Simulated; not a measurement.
# CH4GeO2: one molecule under many settings, part 2 of 2

Gaussian basis; the settings change from run to run.

## Step 7: r2SCAN0/aug-cc-pVTZ

Options: D4 dispersion.

File in.yaml:

```yaml
crystal:
  periodic: [false, false, false]
  atoms:
    - {symbol: O, position_ang: [1.015850, -1.259004, 1.052425]}
    - {symbol: C, position_ang: [0.719242, -0.310078, 0.383549]}
    - {symbol: O, position_ang: [1.598341, 0.651081, 0.049391]}
    - {symbol: Ge, position_ang: [-1.098323, 0.049155, -0.364195]}
    - {symbol: H, position_ang: [2.451514, 0.409299, 0.446519]}
    - {symbol: H, position_ang: [-1.607192, 1.379588, 0.202968]}
    - {symbol: H, position_ang: [-0.994094, 0.137262, -1.891267]}
    - {symbol: H, position_ang: [-1.993338, -1.114504, 0.064710]}
basis:
  gaussian: {orbitals: aug-cc-pVTZ}
hamiltonian: {xc: {name: r2SCAN0}, dispersion: d4}
output: {forces: true}
```

Run with:

```
$ dft run in.yaml --threads 2 --pin off --events-out ev --progress --plain --max-ram 4352MiB
```

What it wrote:

```text
Functional definition: r2SCAN0
  name "r2SCAN0"
  cite "Bursch, Neugebauer, Ehlert & Grimme, J. Chem. Phys. 156, 134105 (2022) doi:10.1063/5.0086040"
  cite "Furness, Kaplan, Ning, Perdew & Sun, J. Phys. Chem. Lett. 11, 8208 (2020) doi:10.1021/acs.jpclett.0c02405"
  cite "Furness, Kaplan, Ning, Perdew & Sun, J. Phys. Chem. Lett. 11, 9248 (2020) doi:10.1021/acs.jpclett.0c03077"
  parent r2scan
  parameter a = 0.25
  parameter k0 = 0.174
  parameter k1 = 0.065
  parameter a1 = 4.9479
  exchange = (1 - a)*r2scan_x(k0 = k0, k1 = k1, a1 = a1) + a*exact_x
  correlation = r2scan_c
1392 factors; their error is unknown
mean field evaluation 1: about -61708.5937 eV, gradient 5.3e1 eV
mean field evaluation 2: about -61703.8459 eV, gradient 7.4e1 eV
mean field evaluation 4: about -61713.0414 eV, gradient 4.6e0 eV
mean field evaluation 8: about -61713.3139 eV, gradient 6.1e-1 eV
mean field evaluation 16: about -61713.3142 eV, gradient 1.3e-5 eV
mean field -61713.31415916 eV, -2267.9224645624 hartree, gradient 1.3e-5 eV, S^2 0.000000; 0 other end points of the search recorded, 0 dependent functions left out
the calculation of the forces begins
reference -61713.31417471 eV, -2267.9224651337 hartree; 29, 29 occupied and 260, 260 virtual orbitals, 1392 factors
Total energy: -61713.35173103 eV, -2267.9238453030 hartree
Atom 0 at     1.015850    -1.259004     1.052425 Å, force    -0.064121     0.310563    -0.209152 eV/Å
Atom 1 at     0.719242    -0.310078     0.383549 Å, force     0.014936    -0.143070     0.091674 eV/Å
Atom 2 at     1.598341     0.651081     0.049391 Å, force     0.189938    -0.220699     0.191107 eV/Å
Atom 3 at    -1.098323     0.049155    -0.364195 Å, force    -0.049777    -0.007652    -0.009833 eV/Å
Atom 4 at     2.451514     0.409299     0.446519 Å, force    -0.275916     0.086034    -0.133138 eV/Å
Atom 5 at    -1.607192     1.379588     0.202968 Å, force     0.072633    -0.157785    -0.064860 eV/Å
Atom 6 at    -0.994094     0.137262    -1.891267 Å, force    -0.000449    -0.009555     0.185514 eV/Å
Atom 7 at    -1.993338    -1.114504     0.064710 Å, force     0.112756     0.142164    -0.051313 eV/Å
Dipole moment:    -0.019692     0.264190    -0.167817 e Å
```

Run time: 16 s. Hardware: 2 threads of Arm Neoverse V1, shared host; peak memory 0.97 GiB.

Largest force 0.380 eV/Å, dipole 1.51 D.

## Step 8: wB97X/def2-SVP

Set apart from the defaults: charge -1, multiplicity 2, coordinates scaled by 1.05, high accuracy, the search for lower states set to full.

File in.yaml:

```yaml
crystal:
  periodic: [false, false, false]
  atoms:
    - {symbol: O, position_ang: [1.066643, -1.321954, 1.105046]}
    - {symbol: C, position_ang: [0.755204, -0.325581, 0.402726]}
    - {symbol: O, position_ang: [1.678258, 0.683635, 0.051861]}
    - {symbol: Ge, position_ang: [-1.153239, 0.051612, -0.382405]}
    - {symbol: H, position_ang: [2.574090, 0.429764, 0.468845]}
    - {symbol: H, position_ang: [-1.687551, 1.448568, 0.213117]}
    - {symbol: H, position_ang: [-1.043799, 0.144125, -1.985830]}
    - {symbol: H, position_ang: [-2.093004, -1.170229, 0.067945]}
basis:
  gaussian: {orbitals: def2-SVP}
total_charge: -1
magnetization: {spin_polarized: true, initial_magnetization: 1}
hamiltonian: {xc: {name: wB97X}}
accuracy: high
scf: {lower_state_search: full}
output: {forces: true}
```

The command is unchanged.

What it wrote:

```text
Functional definition: wB97X
  name "wB97X"
  cite "Chai & Head-Gordon, J. Chem. Phys. 128, 084106 (2008) doi:10.1063/1.2834918"
  cite "Becke, J. Chem. Phys. 107, 8554 (1997) doi:10.1063/1.475007"
  parameter omega = 0.3/bohr
  parameter cx = 0.157706
  parameter cx1 = 0.726479
  parameter cx2 = 1.04760
  parameter cx3 = -5.70635
  parameter cx4 = 13.2794
  parameter css1 = -4.33879
  parameter css2 = 18.2308
  parameter css3 = -31.7430
  parameter css4 = 17.2901
  parameter cos1 = 2.37031
  parameter cos2 = -11.3995
  parameter cos3 = 6.58405
  parameter cos4 = -3.78132
  # The coefficients of nought are those of the uniform gas.
  exchange = spin_sum(e_x_unif_sr(omega)*poly(b97_u_x, 1 - cx, cx1, cx2, cx3, cx4)) + cx*exact_x_sr(omega)
      + exact_x_lr(omega)
  correlation = spin_sum(e_c_pw_same_spin*poly(b97_u_same, 1, css1, css2, css3, css4))
      + integral(e_c_pw_opposite_spin*poly(b97_u_opposite, 1, cos1, cos2, cos3, cos4))
2037 factors; integrals over basis functions are off by at most 8.4e-9 eV
354 factors; integrals over basis functions are off by at most 2.2e-9 eV
mean field evaluation 1: about -61698.6277 eV, gradient 2.5e1 eV
mean field evaluation 2: about -61698.7138 eV, gradient 2.5e1 eV
mean field evaluation 4: about -61701.1257 eV, gradient 3.5e0 eV
mean field evaluation 8: about -61701.1909 eV, gradient 5.0e-1 eV
mean field evaluation 16: about -61701.2006 eV, gradient 7.9e-3 eV
mean field evaluation 32: about -61701.2006 eV, gradient 3.7e-6 eV
mean field evaluation 64: about -61701.2006 eV, gradient 1.1e-2 eV
mean field evaluation 96: about -61701.0480 eV, gradient 1.1e0 eV
mean field evaluation 128: about -61701.2006 eV, gradient 3.7e-6 eV
mean field evaluation 160: about -61700.0487 eV, gradient 1.9e-1 eV
mean field -61701.20064435 eV, -2267.4773011039 hartree, gradient 4.7e-8 eV, S^2 0.753727; 5 other end points of the search recorded, 0 dependent functions left out
the calculation of the forces begins
reference -61701.20064161 eV, -2267.4773010032 hartree; 30, 29 occupied and 64, 65 virtual orbitals, 2037 factors
Total energy: -61701.20064161 eV, -2267.4773010032 hartree
Atom 0 at     1.066643    -1.321954     1.105046 Å, force     0.506784     0.044659     0.123093 eV/Å
Atom 1 at     0.755204    -0.325581     0.402726 Å, force    -2.937019    -0.170359    -0.766732 eV/Å
Atom 2 at     1.678258     0.683635     0.051861 Å, force     2.202056     0.014549     0.636241 eV/Å
Atom 3 at    -1.153239     0.051612    -0.382405 Å, force     3.173077    -0.798151     1.393393 eV/Å
Atom 4 at     2.574090     0.429764     0.468845 Å, force    -2.297645     0.196872    -0.791615 eV/Å
Atom 5 at    -1.687551     1.448568     0.213117 Å, force    -0.334895    -0.371127    -0.651211 eV/Å
Atom 6 at    -1.043799     0.144125    -1.985830 Å, force    -0.636263     0.269849     0.437926 eV/Å
Atom 7 at    -2.093004    -1.170229     0.067945 Å, force     0.323906     0.813708    -0.381095 eV/Å
Dipole moment:    -0.376169     0.354107    -0.326438 e Å
```

Wall time 1.9 min (2 threads of Arm Neoverse V1, shared host); peak memory 0.97 GiB.

Largest force 3.556 eV/Å, ⟨S²⟩ 0.754.

## Step 9: r2SCAN/6-31G

Options: D4 dispersion.

File in.yaml:

```yaml
crystal:
  periodic: [false, false, false]
  atoms:
    - {symbol: O, position_ang: [1.015850, -1.259004, 1.052425]}
    - {symbol: C, position_ang: [0.719242, -0.310078, 0.383549]}
    - {symbol: O, position_ang: [1.598341, 0.651081, 0.049391]}
    - {symbol: Ge, position_ang: [-1.098323, 0.049155, -0.364195]}
    - {symbol: H, position_ang: [2.451514, 0.409299, 0.446519]}
    - {symbol: H, position_ang: [-1.607192, 1.379588, 0.202968]}
    - {symbol: H, position_ang: [-0.994094, 0.137262, -1.891267]}
    - {symbol: H, position_ang: [-1.993338, -1.114504, 0.064710]}
basis:
  gaussian: {orbitals: 6-31G}
hamiltonian: {xc: {name: r2SCAN}, dispersion: d4}
```

Same command.

What it wrote:

```text
Functional definition: r2SCAN
  name "r2SCAN"
  cite "Furness, Kaplan, Ning, Perdew & Sun, J. Phys. Chem. Lett. 11, 8208 (2020) doi:10.1021/acs.jpclett.0c02405"
  cite "Furness, Kaplan, Ning, Perdew & Sun, J. Phys. Chem. Lett. 11, 9248 (2020) doi:10.1021/acs.jpclett.0c03077"
  parent r2scan
  parameter k0 = 0.174
  parameter k1 = 0.065
  parameter a1 = 4.9479
  exchange = r2scan_x(k0 = k0, k1 = k1, a1 = a1)
  correlation = r2scan_c
869 factors; their error is unknown
mean field evaluation 1: about -61694.8004 eV, gradient 5.2e1 eV
mean field evaluation 2: about -61679.3944 eV, gradient 1.0e2 eV
mean field evaluation 4: about -61699.3202 eV, gradient 7.7e0 eV
mean field evaluation 8: about -61699.3918 eV, gradient 1.4e-1 eV
mean field -61699.39187431 eV, -2267.4108300310 hartree, gradient 2.1e-5 eV, S^2 0.000000; 0 other end points of the search recorded, 0 dependent functions left out
reference -61699.39188439 eV, -2267.4108304016 hartree; 29, 29 occupied and 35, 35 virtual orbitals, 869 factors
Total energy: -61699.42377423 eV, -2267.4120023315 hartree
```

Wall time 1.9 s (2 threads of Arm Neoverse V1, shared host).

## Step 10: BLYP/pcseg-2

This run has density fitting with cc-pVTZ-jkfit, D3(BJ) with three-body dispersion, the search for lower states set to full.

in.yaml: that of step 9 with these lines changed.

```diff
@@ -12,3 +12,4 @@
 basis:
-  gaussian: {orbitals: 6-31G}
-hamiltonian: {xc: {name: r2SCAN}, dispersion: d4}
+  gaussian: {orbitals: pcseg-2, fitting: {mean_field: cc-pVTZ-jkfit}}
+hamiltonian: {xc: {name: BLYP}, dispersion: d3bjatm}
+scf: {lower_state_search: full}
```

Same command.

What it wrote:

```text
Functional definition: BLYP
  name "BLYP"
  cite "Becke, Phys. Rev. A 38, 3098 (1988) doi:10.1103/PhysRevA.38.3098"
  cite "Lee, Yang & Parr, Phys. Rev. B 37, 785 (1988) doi:10.1103/PhysRevB.37.785"
  parameter beta = 0.0042
  parameter a = 0.04918
  parameter b = 0.132
  parameter c = 0.2533
  parameter d = 0.349
  exchange = b88_x(beta = beta)
  correlation = lyp_c(a = a, b = b, c = c, d = d)
564 factors; integrals over basis functions are off by at most 8.1e-1 eV
mean field evaluation 1: about -61710.4170 eV, gradient 7.0e1 eV
mean field evaluation 2: about -61710.4193 eV, gradient 7.0e1 eV
mean field evaluation 4: about -61716.0252 eV, gradient 3.6e1 eV
mean field evaluation 8: about -61718.5903 eV, gradient 4.9e-1 eV
mean field evaluation 16: about -61718.5908 eV, gradient 7.2e-5 eV
mean field -61718.59080731 eV, -2268.1163778052 hartree, gradient 7.2e-5 eV, S^2 0.000000; 0 other end points of the search recorded, 0 dependent functions left out
reference -61718.59119037 eV, -2268.1163918825 hartree; 29, 29 occupied and 160, 160 virtual orbitals, 564 factors
Total energy: -61718.88617715 eV, -2268.1272324467 hartree
```

Wall time 2.4 s (2 threads of Arm Neoverse V1, shared host).

## Step 11: All runs side by side

```tsv
level	charge	multiplicity	geometry	functions	energy (eV)	time
PBE/aug-cc-pVTZ	-1	2	shaken	289	-61703.020	75 s
SPW92/def2-SVPD	0	1	relaxed	136	-61578.394	1.4 s
CCSD/cc-pVTZ	0	1	shaken	189	-61666.756	98 s
LC-wPBE/cc-pVDZ	0	3	shaken	89	-61698.195	9.5 s
r2SCAN0/aug-pcseg-2	1	2	relaxed	289	-61702.972	27 s
r2SCAN0/aug-cc-pVTZ	0	1	relaxed	289	-61713.352	16 s
wB97X/def2-SVP	-1	2	scaled	94	-61701.201	1.9 min
r2SCAN/6-31G	0	1	relaxed	64	-61699.424	1.9 s
BLYP/pcseg-2	0	1	relaxed	189	-61718.886	2.4 s
```

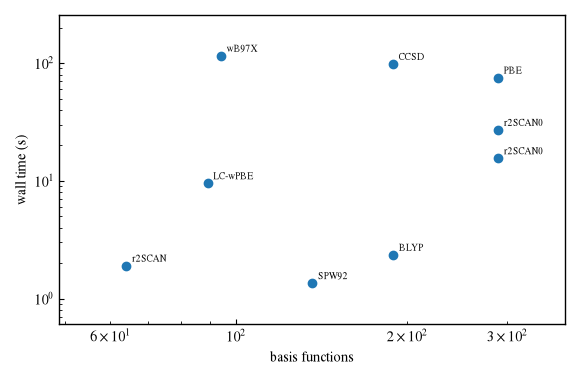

Wall time against the number of basis functions (shared host).

## Step 12: Results

This closing draws on all 2 parts.

| quantity | value |
| --- | --- |
| runs | 9 |
| quickest | SPW92/def2-SVPD, 1.4 s |
| slowest | wB97X/def2-SVP, 1.9 min |
| spread of total energies, same state and geometry | 140.5 eV |
| dipole, same state and geometry | 1.44 to 1.51 D |

What this shows: Run time spans a factor of 85, from SPW92/def2-SVPD to wB97X/def2-SVP. The jobs differ in tasks and options as well as level. Total energies at one charge and spin differ by 140 eV between levels, so only differences within one level mean anything. At the PBE0-D4/def2-TZVP geometry and in the same state, runs without warnings or point charges leave forces up to 0.85 eV/Å (SPW92/def2-SVPD).
